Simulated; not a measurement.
# Structure of SnBi₂Te₄

SnBi₂Te₄, trigonal, space group R3̄m (No. 166); a = 4.334 Å and c = 40.380 Å. The picture shows the structure after relaxing cell and atoms with PBEsol with D3(BJ) dispersion.

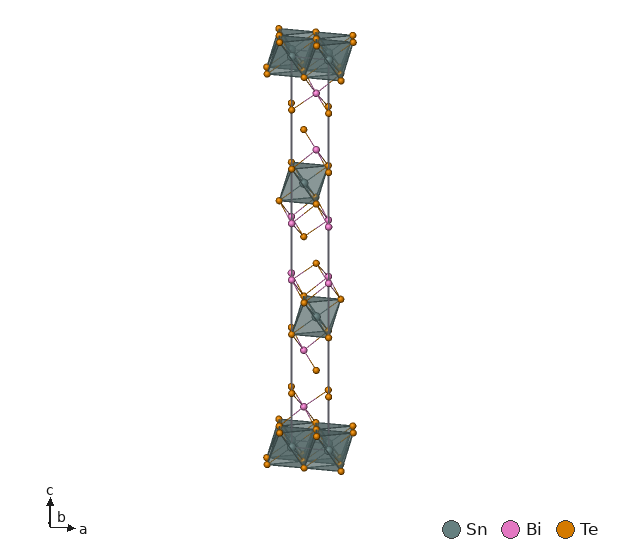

The Sn atoms sit inside the shaded polyhedra. The frame is the conventional cell. Atoms beyond the cell are drawn where they complete the neighbours of those inside.

Around each Sn lie six Te, at the corners of an octahedron, 3.09 Å away. Each Bi has six Te neighbours, three at 3.04 Å and three at 3.21 Å, at the corners of an octahedron. The SnTe₆ octahedra share edges with one another. The BiTe₆ octahedra share edges with one another. The bonds drawn link the atoms into layers; none run from one layer to the next.

With 3 formula units in a cell of 656.9 Å³ the density is 7.94 g/cm³.

Cost of the run (cell relaxation, PBEsol+D3(BJ), SnBi2Te4, 7 atoms, k-mesh 9×9×9, cutoff 420 eV): 81 s of wall time on 4 threads of AMD EPYC 7571, shared host.
